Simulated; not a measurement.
# Charge states of V_O in ZnO

An O vacancy (V_O) in ZnO (P6₃mc), in a supercell of 72 atoms. The total energies were computed with r²SCAN. Formation energies are given under Zn-rich conditions. The solid line is the lowest formation energy, dotted lines continue each charge state, and the slope is the charge.

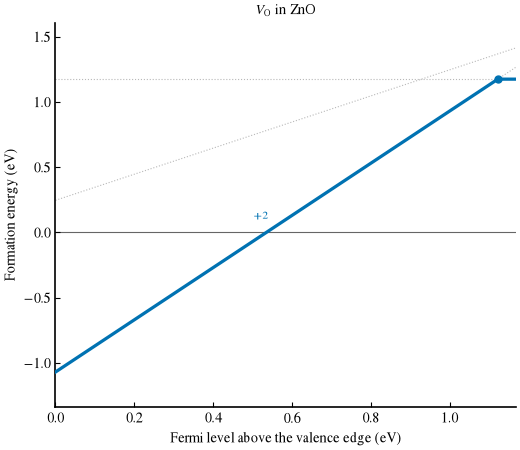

## Exercises

1. Which charge state is the lowest with the Fermi level 0.5 eV above the valence edge, and what does the defect cost there?
2. Where is the level ε(+2/0)?
3. Does it act as a donor or an acceptor when the Fermi level is in the middle of the gap?

## Answers

1. +2, at −0.07 eV.
2. 1.12 eV above the valence edge, which is 0.05 eV below the conduction edge.
3. As a donor: it is positively charged.

Levels within about 0.2 eV of a band edge can't be told from shallow ones in a cell of 72 atoms. Where a line runs below zero the crystal would take up the defect until the Fermi level has moved. Charge states from +2 to −1 were run. In charge state −1 carriers would sit in a band of the host, so it is left out. Charged states carry corrections for the periodic images and the potential's zero, of up to 0.50 eV. The gap is 1.17 eV in r²SCAN, as a rule still less than the measured one. Compounds other than the host aren't considered in these limits.

Wall times in the study that this comes from, which may hold more runs than are used here, all on 4 threads of Arm Neoverse V2, shared host:

| run | level | formula | atoms | charge | k-mesh | cutoff | runs | wall time |
| --- | --- | --- | --- | --- | --- | --- | --- | --- |
| SCF | r2SCAN | ZnO | 4 | 0 | 10×10×5 | 500 eV | 1 | 2.4 s |
| SCF | r2SCAN | ZnO | 72 | 0 | 1×1×1 | 500 eV | 1 | 27 s |
| relaxation of atoms | r2SCAN | ZnO | 72 | 0 | 1×1×1 | 500 eV | 2 | 52 s to 3 min each |
| relaxation of atoms | r2SCAN, spin-polarised | Zn36O35 | 71 | -1 | 1×1×1 | 500 eV | 1 | 6.8 min |
| relaxation of atoms | r2SCAN | Zn36O35 | 71 | 0 | 1×1×1 | 500 eV | 1 | 2.9 min |
| relaxation of atoms | r2SCAN, spin-polarised | Zn36O35 | 71 | +1 | 1×1×1 | 500 eV | 1 | 6.1 min |
| relaxation of atoms | r2SCAN | Zn36O35 | 71 | +2 | 1×1×1 | 500 eV | 1 | 3.5 min |
| relaxation of atoms and bands | r2SCAN | ZnO | 4 | 0 | 3×3×2 | 500 eV | 1 | 5.6 s |
| SCF and fields at the nuclei, from a saved state | r2SCAN, spin-polarised | Zn36O35 | 71 | -1 | 2×2×2 | 500 eV | 1 | 7.5 min |
| SCF, from a saved state | r2SCAN | Zn36O35 | 71 | 0 | 2×2×2 | 500 eV | 4 | 2.8 to 3.1 min each |
| SCF and fields at the nuclei, from a saved state | r2SCAN, spin-polarised | Zn36O35 | 71 | +1 | 2×2×2 | 500 eV | 1 | 8.1 min |
| SCF, from a saved state | r2SCAN | Zn36O35 | 71 | +2 | 2×2×2 | 500 eV | 1 | 3.2 min |
| SCF and bands | r2SCAN | ZnO | 4 | 0 | 6×6×4 | 500 eV | 1 | 4.8 s |
| place-levels (post-processing) | r2SCAN | Zn36O35 | 71 | 0 | – | – | 1 | 0.42 s |

Each time is that of one step. Some steps read the files of earlier runs, which need not all be listed here.
